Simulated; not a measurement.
# A Hubbard U under G0W0: InGa2N3 (Cmc2_1)

Wanted: the sensitivity of G0W0 for InGa2N3 (Cmc2_1) to the U on In d.

Main program and level: unnamed code; G0W0 on a series of starts, plane waves, PAW.

## (1) Set-up

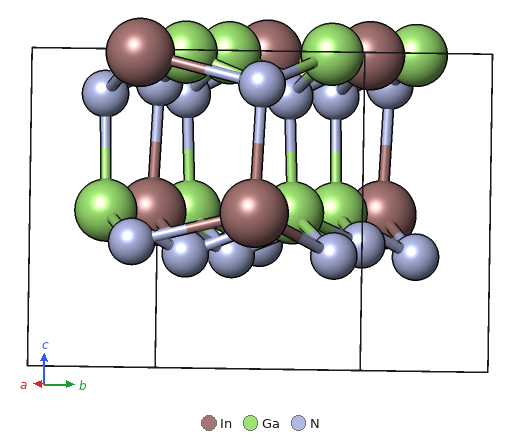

The starting structure, seen slightly off an axis (indium brown, gallium green, nitrogen light blue). This picture shows the conventional cell, with its axes. Some periodic images of atoms are drawn too.

Coordinates:

```cif
data_structure
_symmetry_space_group_name_H-M 'P 1'
_symmetry_Int_Tables_number 1
_cell_length_a 5.7771
_cell_length_b 5.7771
_cell_length_c 5.3903
_cell_angle_alpha 90.000
_cell_angle_beta 90.000
_cell_angle_gamma 59.953
_cell_volume 155.73
loop_
_atom_site_label
_atom_site_type_symbol
_atom_site_fract_x
_atom_site_fract_y
_atom_site_fract_z
_atom_site_occupancy
In1 In 0.32527 0.67473 0.98970 1
In2 In 0.67473 0.32527 0.48970 1
Ga3 Ga 0.00709 0.33385 0.99257 1
Ga4 Ga 0.66615 0.99291 0.99257 1
Ga5 Ga 0.99291 0.66615 0.49257 1
Ga6 Ga 0.33385 0.00709 0.49257 1
N7 N 0.02683 0.33368 0.35888 1
N8 N 0.66632 0.97318 0.35888 1
N9 N 0.97318 0.66632 0.85888 1
N10 N 0.33368 0.02683 0.85888 1
N11 N 0.30745 0.69256 0.39539 1
N12 N 0.69256 0.30745 0.89539 1
```

The cell and positions are those that the Materials Project relaxed with its own functionals (PBE, PBE+U or r2SCAN), kept fixed.

## (2) Start PBE

G0W0 replaces the xc potential by the self-energy, built once from these orbitals. Only a window of levels is corrected, while the sums run over the empty bands that the input names. This step takes PAW set soft_1 files.

This step: G0W0 on PBE, plane waves, PAW; PAW set soft_1.

input.yaml

```yaml
crystal:
  lattice:
    - [5.0043409607, -2.8865205108, 0.0]
    - [5.0043409607, 2.8865205108, 0.0]
    - [0.0, 0.0, 5.390303]
  atoms:
    - { symbol: In, position: [0.325265, 0.674735, 0.989696] }
    - { symbol: In, position: [0.674735, 0.325265, 0.489696] }
    - { symbol: Ga, position: [0.007088, 0.333852, 0.992575] }
    - { symbol: Ga, position: [0.666148, 0.992912, 0.992575] }
    - { symbol: Ga, position: [0.992912, 0.666148, 0.492575] }
    - { symbol: Ga, position: [0.333852, 0.007088, 0.492575] }
    - { symbol: "N", position: [0.026825, 0.333679, 0.358883] }
    - { symbol: "N", position: [0.666321, 0.973175, 0.358883] }
    - { symbol: "N", position: [0.973175, 0.666321, 0.858883] }
    - { symbol: "N", position: [0.333679, 0.026825, 0.858883] }
    - { symbol: "N", position: [0.307445, 0.692555, 0.395389] }
    - { symbol: "N", position: [0.692555, 0.307445, 0.895389] }
kpoints:
  mp_grid: { grid: [3, 3, 2] }
hamiltonian:
  xc: pbe
  pseudopotentials: { kind: paw, paw: { folder: soft_1 } }
scf:
  occupations: { method: fixed }
gw:
  n_empty_bands: 649
  ecut_chi: 150.0
  qp_bands: [v4, c4]
  qp_kpoints: band_edges
  screening: { model: contour_deformation }
```

Run with:

```bash
$ dft run input.yaml --threads 2 --pin off --max-ram 92160MiB --backend cuda --events-out ev --progress --plain --runs-dir out --devices 1 --max-vram 13GiB
```

Numbers of over 12 decimals in the logs are rounded to 6 here.

Output:

```text
GPUs: using 1 of 1 available (devices: 1).
Engine: dft, x86_64-unknown-linux-gnu
Pseudopotentials: kind: paw
Pseudopotential: In, paw, valence charge 13, recommended cutoff 420 eV (normal), soft_1/In.paw
Pseudopotential: Ga, paw, valence charge 13, recommended cutoff 420 eV (normal), soft_1/Ga.paw
Pseudopotential: N, paw, valence charge 5, recommended cutoff 420 eV (normal), soft_1/N.paw
Functional definition: PBE
  parameter kappa = 0.804
  parameter beta = 0.066725
  exchange = pbe_x(kappa = kappa, mu = beta*pi^2/3)
  correlation = pbe_c(beta = beta)
device memory: the entry about to start is reckoned to put 2.4 GiB on a device that reports 39.7 GiB free (of which the cap on the GPU budget leaves the run 13.0 GiB)
GPU FFT provider: cuFFT
GPU libraries: cuBLAS 13.8.2, cuFFT 12.4.0, cuSOLVER 12.3.4
Crystal: 12 atoms, lattice volume = 155.727 Å³
Basis set: ecut = 420 eV, 3007 PW (Γ)
Bands: 66, of which v1, the nominal top of the filled ones, is band 54 counted from 1 (53 counted from 0)
Symmetry: 4 space group operations
Space group: Cmc21 (ITA 36), of the structure as read, at distance tolerance 5.4e-5 Å
k-points: 8 of 18
Non-local potential: In, projectors of the file, l = 0: 2, l = 1: 2, l = 2: 2, l = 3: 1
Non-local potential: Ga, projectors of the file, l = 0: 2, l = 1: 2, l = 2: 3, l = 3: 1
Non-local potential: N, projectors of the file, l = 0: 2, l = 1: 2, l = 2: 1
PAW form: soft (Blöchl's): semilocal exchange-correlation on the pseudo side does not see the compensation charge
PAW one-centre angular grid: In, 590 points (default); XC on 64 Gauss nodes
PAW one-centre angular grid: Ga, 590 points (default); XC on 64 Gauss nodes
PAW one-centre angular grid: N, 110 points (default); XC on 64 Gauss nodes
Initial density: superposition of atomic densities (chi_scale 0.1, normalization cell, long waves kept (reshape's long-wave potential 0.03 eV rms))
Initial wavefunctions: pseudopotential atomic-orbital guess
GPU buffer pool allocated for 64000 grid points (all kernels)
GPU transforms: local potential and band sums: pruned to the plane-wave sphere, on 40×40×40
Functional: x = pbe(κ = 0.804, μ = 0.219515), c = pbe(β = 0.066725)
SCF iter   1: F=—  HF=-28638.483686 eV  |F-HF|=—  |Δ(HF+E_count)|=         —  Δρ=9.45e-2  dr2=1.39e1  ethr=3.10e-3  ⟨swp⟩=4.9  Hψ=1521  notcnv=0  defer=75
preconditioner: auto → Resta (q_TF=auto, 2.567 Å⁻¹)  ε∞=4.7  [insulator: Δε(μ)=1.695 eV  Ē_g=15.969 eV  n_scr=46 (ndim 8)  ℏωp=30.9 eV  f_vac=0.000  ε∞_Penn≈4.7]
SCF iter   2: F=—  HF=-28635.132453 eV  |F-HF|=—  |Δ(HF+E_count)|=    3.35e0  Δρ=4.08e-2  dr2=1.40e0  ethr=3.10e-3  ⟨swp⟩=2.6  Hψ=1098  notcnv=0  defer=70
SCF iter   3: F=—  HF=-28634.927731 eV  |F-HF|=—  |Δ(HF+E_count)|=   2.05e-1  Δρ=1.71e-2  dr2=3.46e-1  ethr=1.30e-3  ⟨swp⟩=2.0  Hψ=501  notcnv=0  defer=80
SCF iter   4: F=—  HF=-28634.885206 eV  |F-HF|=—  |Δ(HF+E_count)|=   4.25e-2  Δρ=2.87e-3  dr2=1.64e-2  ethr=3.21e-4  ⟨swp⟩=2.9  Hψ=893  notcnv=0  defer=80
SCF iter   5: F=—  HF=-28634.884698 eV  |F-HF|=—  |Δ(HF+E_count)|=   5.08e-4  Δρ=2.33e-3  dr2=5.60e-3  ethr=1.51e-5  ⟨swp⟩=2.0  Hψ=931  notcnv=0  defer=80
SCF iter   6: F=—  HF=-28634.888003 eV  |F-HF|=—  |Δ(HF+E_count)|=   3.31e-3  Δρ=8.69e-4  dr2=9.43e-4  ethr=5.19e-6  ⟨swp⟩=2.0  Hψ=885  notcnv=0  defer=80
SCF iter   7: F=—  HF=-28634.888551 eV  |F-HF|=—  |Δ(HF+E_count)|=   5.48e-4  Δρ=1.77e-4  dr2=5.49e-5  ethr=8.73e-7  ⟨swp⟩=2.0  Hψ=887  notcnv=0  defer=80
SCF iter   8: F=—  HF=-28634.888633 eV  |F-HF|=—  |Δ(HF+E_count)|=   8.13e-5  Δρ=5.36e-5  dr2=4.83e-6  ethr=5.09e-8  ⟨swp⟩=2.0  Hψ=960  notcnv=0  defer=55
SCF iter   9: F=—  HF=-28634.888639 eV  |F-HF|=—  |Δ(HF+E_count)|=   5.97e-6  Δρ=5.66e-5  dr2=5.65e-6  ethr=4.47e-9  ⟨swp⟩=2.0  Hψ=917  notcnv=0  defer=66
SCF iter  10: F=-28634.888638 eV  HF=-28634.888638 eV  |F-HF|=3.16e-8  |Δ(HF+E_count)|=   9.26e-7  Δρ=5.15e-6  dr2=3.14e-8  ethr=9.26e-11  ⟨swp⟩=9.8  Hψ=2327  notcnv=0
[...]
NSCF: frozen V_eff on 1 k-points
device memory: the entry about to start is reckoned to put 0.9 GiB on a device that reports 29.1 GiB free (of which the cap on the GPU budget leaves the run 13.0 GiB)
NSCF: frozen V_eff on 1 k-points
SCF converged after 10 iterations
Free energy (F): -28634.888638 eV
Harris-Foulkes:  -28634.888638 eV  (|F-HF|=3.16e-8)
Internal energy: -28634.888638 eV  (E = F + TS)
E sigma→0 (E₀):  -28634.888638 eV
Fermi energy:    9.377044 eV
--- Per-component energies (eV) ---
  E_band       = -45.416038
  E_kinetic    = 1651.354633
  E_local      = -8239.603065  (includes V_loc(G=0)·N_el)
  E_nonlocal   = 508.374867
  E_hartree    = 4614.170894
  E_xc         = -889.452196
  E_vxc        = -847.622724  (∫ρ·V_xc dr)
  E_paw        = -17177.851042  (= ΣΔE_a)
  E_vpaw       = -2346.274100  (= ΣTr[D̂ρ^β])
  E_aug_tail   = 0.004690  (compensation charges beyond the density's cutoff)
  E_ewald      = -9101.887418
  E_smearing   = -0.000000  (= −TS)
  E_closure    = -0.000000  (closes the sum)
  Σ components = -28634.888638   (vs F -28634.888638, Δ=0.00e0)
--- Band table (eV; the first three rows and the last of 8) ---
  k-point 0: bands = [... 50 lower, 8.4872, 9.3408, 9.3751, 9.3770, 10.2694, 12.8015, 14.5694, 14.6026, ... 8 higher]
  k-point 1: bands = [... 50 lower, 8.9027, 8.9027, 8.9157, 8.9157, 12.6564, 12.6564, 15.0633, 15.0633, ... 8 higher]
  k-point 2: bands = [... 50 lower, 8.0229, 8.2184, 8.9761, 9.0044, 12.1587, 13.7920, 14.5680, 14.8458, ... 8 higher]
  k-point 7: bands = [... 50 lower, 8.0856, 8.0856, 8.1471, 8.1471, 13.3359, 13.3359, 13.8981, 13.8981, ... 8 higher]
--- G₀W₀: contour deformation, 7 samples at zero and on the imaginary axis and 1 off it, 18 q-points, 649 empty bands' worth ---
  eigenvalues of the whole cell's RPA ε∞ on this k-mesh (on a slab, of 1 + 4πα/V) = 16.7810, 16.8192, 16.9269; static W/v taken at q = 0 is 0.059423
  bands read: the sum over 703 bands ends inside a degenerate multiplet in 4 slots, whose members it reads at an even weight; the widest, k=1: bands 703 to 704 (counted from 1) at 1/2 each
  gw.qp_kpoints: band_edges: 7 of 8 stored k-points solved, in 1 pass; an edge of the gap read off the rows below is read off those points alone
    valence top: of the k-points left out ik 5 came nearest to being solved in a further pass, in band 53 (counted from 1, as in the quasiparticle table): it holds the edge there only if its correction is more favourable than any solved in that band by at least 0.928 eV; those differ by 0.093 eV
    conduction bottom: of the k-points left out ik 5 came nearest to being solved in a further pass, in band 57 (counted from 1, as in the quasiparticle table): it holds the edge there only if its correction is more favourable than any solved in that band by at least 3.422 eV; those differ by 0.436 eV
    ik  band        ε_KS         Σx   Σc(E_QP)       V_xc       Z   E_QP_lin       E_QP  E_QP is
     0    51      8.4872   -22.1823     3.2338   -18.4766  0.7063     7.9987     8.0153  root
     0    52      9.3408   -23.0425     3.1276   -19.5084  0.7076     8.9230     8.9344  root
     0    53      9.3751   -23.1400     2.9924   -19.7591  0.7093     8.9765     8.9867  root
     0    54      9.3770   -23.0995     2.9834   -19.7266  0.7095     8.9774     8.9876  root
     0    55     10.2694   -11.5161    -3.5715   -15.3358  0.7428    10.5211    10.5175  root
     0    56     12.8015   -10.1533    -4.5093   -15.0059  0.7487    13.1525    13.1447  root
     0    57     14.5694    -7.1670    -4.3819   -11.5758  0.7567    14.5964    14.5964  root
     0    58     14.6026    -7.3519    -4.4154   -11.8221  0.7548    14.6576    14.6574  root
     1    51      8.9027   -22.6804     3.1511   -19.0905  0.7079     8.4501     8.4639  root
     1    52      8.9027   -22.6804     3.1511   -19.0905  0.7079     8.4501     8.4639  root
     1    53      8.9157   -22.6412     3.1443   -19.0595  0.7079     8.4648     8.4784  root
     1    54      8.9157   -22.6412     3.1443   -19.0595  0.7079     8.4648     8.4784  root
     1    55     12.6564   -11.1289    -4.2090   -15.7101  0.7353    13.0377    13.0285  root
     1    56     12.6564   -11.1289    -4.2090   -15.7101  0.7353    13.0377    13.0285  root
[...]
7    54      8.1471   -21.4092     3.2533   -17.6742  0.7021     7.6477     7.6654  root
     7    55     13.3359    -9.5091    -4.4231   -14.1978  0.7425    13.6060    13.6015  root
     7    56     13.3359    -9.5091    -4.4231   -14.1978  0.7425    13.6060    13.6015  root
     7    57     13.8981    -8.8555    -4.4716   -13.5672  0.7467    14.1417    14.1382  root
     7    58     13.8981    -8.8555    -4.4716   -13.5672  0.7467    14.1417    14.1382  root
```

The job ended after 37 s (1 × NVIDIA H100 80GB HBM3 (shared by 6 runs) with 2 threads of AMD EPYC 7R13 (Zen 3), shared host; peak memory 2 GiB; 46 s of CPU time).

Reading the cycles: dr2 is the Hartree energy of the density residual (eV), the measure of convergence; HF is the Harris–Foulkes estimate of the energy, which meets the free energy F at convergence.

Numbers from this step:

```yaml
bands_summed: 703
rpa_eps_infinity_on_this_mesh_eigenvalues: 16.78, 16.82, 16.93
plane_waves_in_the_screening_matrix: 647
q_points_in_the_mesh: 18
g0w0_gap_on_the_mesh: 1.530 eV
k_of_the_valence_top: 0, 0, 0
k_of_the_conduction_bottom: 0, 0, 0
starting_gap_on_the_mesh: 0.8923 eV
z_at_the_valence_top: 0.7095
z_at_the_conduction_bottom: 0.7428
least_direct_g0w0_gap_on_the_computed_points: 1.530 eV
```

The gap on the mesh goes from 0.89 eV to 1.53 eV, a correction of +0.64 eV. Between the two edge states, bare exchange in place of the xc potential would open the gap by 7.19 eV, and correlation takes back 6.55 eV.

## (3) Start PBE+U(In-d,1)

A Hubbard term shifts the chosen shell in the start, and with it the screening and the orbitals.

This step: G0W0 on PBE+U, plane waves, PAW; PAW set soft_1.

input.yaml: that of step 2 with these lines changed.

```diff
@@ -22,2 +22,5 @@
   xc: pbe
+  hubbard:
+    projectors: ortho-atomic
+    sites: [{ species: In, l: d, u_eff: 1.0 }]
   pseudopotentials: { kind: paw, paw: { folder: soft_1 } }
```

Output:

```text
GPUs: using 1 of 1 available (devices: 1).
[...]
GPU FFT provider: cuFFT
GPU libraries: cuBLAS 13.8.2, cuFFT 12.4.0, cuSOLVER 12.3.4
Crystal: 12 atoms, lattice volume = 155.727 Å³
Basis set: ecut = 420 eV, 3007 PW (Γ)
Bands: 66, of which v1, the nominal top of the filled ones, is band 54 counted from 1 (53 counted from 0)
[... 1 set-up line left out ...]
[...]
k-points: 8 of 18
[...]
GPU buffer pool allocated for 64000 grid points (all kernels)
[...]
SCF iter   1: F=—  HF=-28638.476127 eV  |F-HF|=—  |Δ(HF+E_count)|=         —  Δρ=9.46e-2  dr2=1.40e1  ethr=3.10e-3  ⟨swp⟩=4.9  Hψ=1521  notcnv=0  defer=75
[...]
SCF iter  10: F=-28634.864519 eV  HF=-28634.864519 eV  |F-HF|=1.46e-11  |Δ(HF+E_count)|=   9.91e-8  Δρ=7.06e-6  dr2=7.77e-8  ethr=9.26e-11  ⟨swp⟩=9.6  Hψ=2150  notcnv=0
SCF 1 converged in 10 iterations: F = -28634.864519 eV  dr2 = 7.77e-8
[...]
Occupation matrices written to <dir>
[...]
0    51      8.4828   -22.1611     3.2310   -18.4614  0.7064     7.9978     8.0140  root
     0    52      9.3373   -23.0270     3.1253   -19.4974  0.7078     8.9218     8.9330  root
     0    53      9.3708   -23.1192     2.9895   -19.7442  0.7095     8.9755     8.9854  root
     0    54      9.3728   -23.0806     2.9808   -19.7132  0.7097     8.9763     8.9862  root
     0    55     10.2701   -11.5132    -3.5712   -15.3339  0.7431    10.5233    10.5197  root
     0    56     12.8023   -10.1479    -4.5081   -15.0013  0.7491    13.1555    13.1476  root
     0    57     14.5688    -7.1560    -4.3819   -11.5666  0.7570    14.5976    14.5975  root
     0    58     14.6017    -7.3372    -4.4157   -11.8096  0.7551    14.6585    14.6583  root
[...]
7    55     13.3366    -9.4992    -4.4220   -14.1885  0.7428    13.6084    13.6039  root
     7    56     13.3366    -9.4992    -4.4220   -14.1885  0.7428    13.6084    13.6039  root
     7    57     13.8976    -8.8476    -4.4713   -13.5606  0.7470    14.1430    14.1394  root
     7    58     13.8976    -8.8476    -4.4713   -13.5606  0.7470    14.1430    14.1394  root
[key lines of the parts left out:]
SCF converged after 10 iterations
Free energy (F): -28634.864519 eV
Fermi energy:    9.372799 eV
```

Elapsed: 27 s, on 1 × NVIDIA H100 80GB HBM3 (shared by 6 runs) with 2 threads; peak memory 2 GiB; 34 s of CPU time.

Numbers from this step:

| Property | Result |
| --- | --- |
| bands summed | 703 |
| RPA ε∞ on this mesh (eigenvalues) | 16.64, 16.65, 16.76 |
| plane waves in the screening matrix | 647 |
| q-points in the mesh | 18 |
| G0W0 gap on the mesh | 1.533 eV |
| k of the valence top | 0, 0, 0 |
| k of the conduction bottom | 0, 0, 0 |
| starting gap on the mesh | 0.8973 eV |
| Z at the valence top | 0.7097 |
| Z at the conduction bottom | 0.7431 |
| least direct G0W0 gap on the computed points | 1.533 eV |

Against the run with 3×3×2 mesh, 649 empty bands, screening to 150 eV, PAW set soft_1 files on PBE, the gap moves by +0.004 eV.

## (4) Start PBE+U(In-d,6)

input.yaml: that of step 3 with these lines changed.

```diff
@@ -24,3 +24,3 @@
     projectors: ortho-atomic
-    sites: [{ species: In, l: d, u_eff: 1.0 }]
+    sites: [{ species: In, l: d, u_eff: 6.0 }]
   pseudopotentials: { kind: paw, paw: { folder: soft_1 } }
```

Output:

```text
GPUs: using 1 of 1 available (devices: 1).
[...]
GPU FFT provider: cuFFT
GPU libraries: cuBLAS 13.8.2, cuFFT 12.4.0, cuSOLVER 12.3.4
Crystal: 12 atoms, lattice volume = 155.727 Å³
Basis set: ecut = 420 eV, 3007 PW (Γ)
Bands: 66, of which v1, the nominal top of the filled ones, is band 54 counted from 1 (53 counted from 0)
[... 1 set-up line left out ...]
[...]
k-points: 8 of 18
[...]
0    58     14.5974    -7.2741    -4.4167   -11.7552  0.7564    14.6620    14.6618  root
[...]
7    55     13.3393    -9.4572    -4.4167   -14.1486  0.7442    13.6186    13.6139  root
     7    56     13.3393    -9.4572    -4.4167   -14.1486  0.7442    13.6186    13.6139  root
     7    57     13.8957    -8.8142    -4.4694   -13.5322  0.7482    14.1480    14.1442  root
     7    58     13.8957    -8.8142    -4.4694   -13.5322  0.7482    14.1480    14.1442  root
[key lines of the parts left out:]
SCF converged after 10 iterations
Free energy (F): -28634.758272 eV
Fermi energy:    9.355435 eV
```

Run time: 28 s. Hardware: 1 × NVIDIA H100 80GB HBM3 (shared by 6 runs) with 2 threads; peak memory 2 GiB.

This step gave:

| Property | Result |
| --- | --- |
| bands summed | 703 |
| RPA ε∞ on this mesh (eigenvalues) | 15.99, 16.10, 16.10 |
| plane waves in the screening matrix | 647 |
| G0W0 gap on the mesh | 1.551 eV |
| k of the valence top | 0, 0, 0 |
| k of the conduction bottom | 0, 0, 0 |
| starting gap on the mesh | 0.9179 eV |
| least direct G0W0 gap on the computed points | 1.551 eV |

Against the run with 3×3×2 mesh, 649 empty bands, screening to 150 eV, PAW set soft_1 files on PBE+U(In-d,1), the gap moves by +0.018 eV, while the start moved by +0.02 eV.

## (5) Start PBE+U(In-d,8)

input.yaml: that of step 4 with these lines changed.

```diff
@@ -24,3 +24,3 @@
     projectors: ortho-atomic
-    sites: [{ species: In, l: d, u_eff: 6.0 }]
+    sites: [{ species: In, l: d, u_eff: 8.0 }]
   pseudopotentials: { kind: paw, paw: { folder: soft_1 } }
```

Output:

```text
GPUs: using 1 of 1 available (devices: 1).
[...]
GPU FFT provider: cuFFT
GPU libraries: cuBLAS 13.8.2, cuFFT 12.4.0, cuSOLVER 12.3.4
Crystal: 12 atoms, lattice volume = 155.727 Å³
Basis set: ecut = 420 eV, 3007 PW (Γ)
Bands: 66, of which v1, the nominal top of the filled ones, is band 54 counted from 1 (53 counted from 0)
[... 1 set-up line left out ...]
[...]
k-points: 8 of 18
[...]
0    58     14.5959    -7.2531    -4.4169   -11.7368  0.7568    14.6629    14.6627  root
[...]
7    55     13.3402    -9.4433    -4.4146   -14.1351  0.7447    13.6221    13.6173  root
     7    56     13.3402    -9.4433    -4.4146   -14.1351  0.7447    13.6221    13.6173  root
     7    57     13.8950    -8.8033    -4.4687   -13.5227  0.7486    14.1495    14.1457  root
     7    58     13.8950    -8.8033    -4.4687   -13.5227  0.7486    14.1495    14.1457  root
[key lines of the parts left out:]
SCF converged after 11 iterations
Free energy (F): -28634.721437 eV
Fermi energy:    9.349853 eV
```

Run time: 30 s. Hardware: 1 × NVIDIA H100 80GB HBM3 (shared by 6 runs) with 2 threads; peak memory 2 GiB; 33 s of CPU time.

This step gave:

| Quantity | Value |
| --- | --- |
| bands summed | 703 |
| RPA ε∞ on this mesh (eigenvalues) | 15.79, 15.90, 15.94 |
| plane waves in the screening matrix | 647 |
| G0W0 gap on the mesh | 1.558 eV |
| k of the valence top | 0, 0, 0 |
| k of the conduction bottom | 0, 0, 0 |
| starting gap on the mesh | 0.9246 eV |
| least direct G0W0 gap on the computed points | 1.558 eV |

Against the run with 3×3×2 mesh, 649 empty bands, screening to 150 eV, PAW set soft_1 files on PBE+U(In-d,6), the gap moves by +0.007 eV.

## (6) The series

All with 3×3×2 mesh, 649 empty bands, screening to 150 eV, PAW set soft_1 files. Times are wall times on 1 × NVIDIA H100 80GB HBM3 (shared by 6 runs) with 2 threads of AMD EPYC 7R13 (Zen 3), shared host, good to a factor of about two.

| U on In d (eV) | starting gap (eV) | G0W0 gap (eV) | shift (eV) | mean RPA ε∞ | time |
| --- | --- | --- | --- | --- | --- |
| 0 | 0.89 | 1.53 | +0.64 | 16.84 | 37 s |
| 1 | 0.90 | 1.53 | +0.64 | 16.69 | 27 s |
| 6 | 0.92 | 1.55 | +0.63 | 16.07 | 28 s |
| 8 | 0.92 | 1.56 | +0.63 | 15.87 | 30 s |

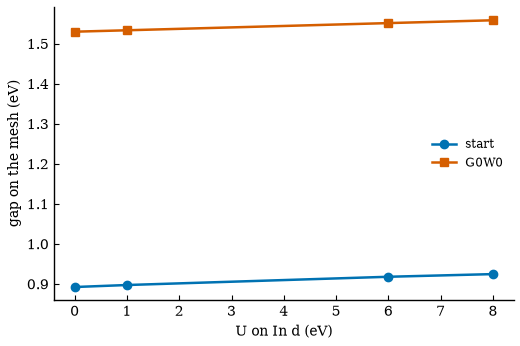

Starting and G0W0 gaps against the U on In d.

## (7) Summary of results

```
PBE           : start 0.89 eV, G0W0 1.53 eV
PBE+U(In-d,1) : start 0.90 eV, G0W0 1.53 eV
PBE+U(In-d,6) : start 0.92 eV, G0W0 1.55 eV
PBE+U(In-d,8) : start 0.92 eV, G0W0 1.56 eV
known limits  : not at the basis limit; no spin-orbit coupling; coarse k mesh
```

From 0 to 8 eV the starting gap changes by +0.03 eV and the G0W0 gap by +0.03 eV, while the mean ε∞ goes from 16.84 to 15.87. The correction stays positive over the whole series, so no start here reproduces itself. Bands and cutoff are finite, so the gap is not at the basis limit. The miss can reach some tenths of an eV and take either sign; the mesh is an error of its own. The 3×3×2 mesh is coarse for this cell (its supercell is 11 Å along the shortest edge). The RPA ε∞ on it, from the PBE start, is 16.78, 16.82 and 16.93; such meshes misread the long-range screening, most where the gap is narrow. The many-body steps are scalar-relativistic: spin-orbit coupling is not in them.

[Paths, hosts, dates, memory and timing lines, banners, echoed tables and standing remarks are left out of the program output.]

[Logs are printed without paths, hosts, clocks, repeated set-up lines and the standing remarks that a program may print on its own settings, such as how far it seeks lower states.]

[Runs of the session that timed out or met a known fault of the program may be left out.]

[Cells called generated may have been cut or substituted from an entry of the Crystallography Open Database or the Materials Project.]

[Hosts, paths, dates, database ids (printed as entryN), source tags and the programs' standing remarks are cut or masked in the printed files.]
